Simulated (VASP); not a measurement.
# PdSb seen along its three axes

PdSb (space group P6₃/mmc, No. 194), with a = 4.084 Å and c = 5.576 Å. The picture shows the structure after relaxing cell and atoms with PBEsol in VASP.

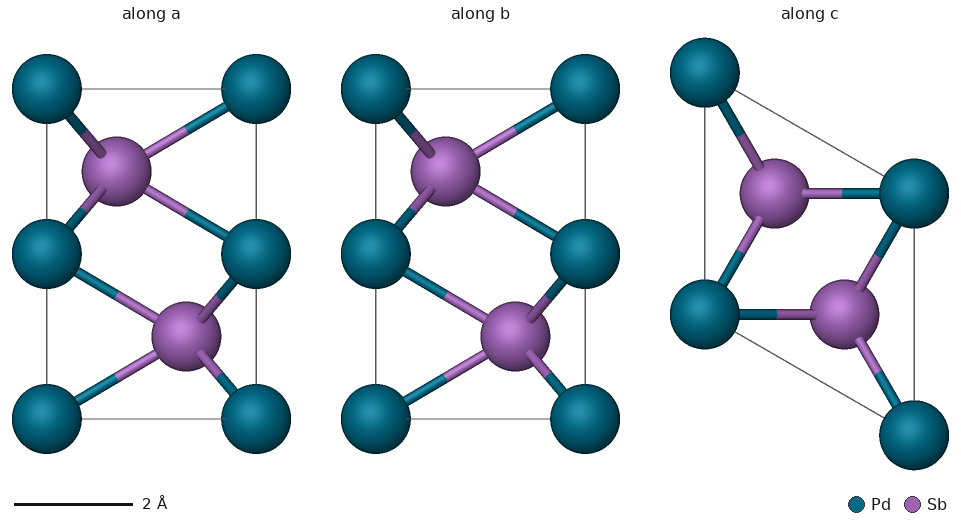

Down c the outline of the cell is a rhombus with angles of 60° and 120°, 4.08 Å on a side. The other two views show the cell's height c = 5.58 Å.

Atoms that lie behind one another merge in such a view: the 14 balls drawn show at 8 places down a, 8 places down b and 6 places down c.

Cost of the run (VASP, cell relaxation, PBEsol, SbPd, 4 atoms, k-mesh 15×15×10, cutoff 450 eV): 65 s of wall time on 8 MPI ranks of Intel Xeon 6975P-C (Granite Rapids), shared host.
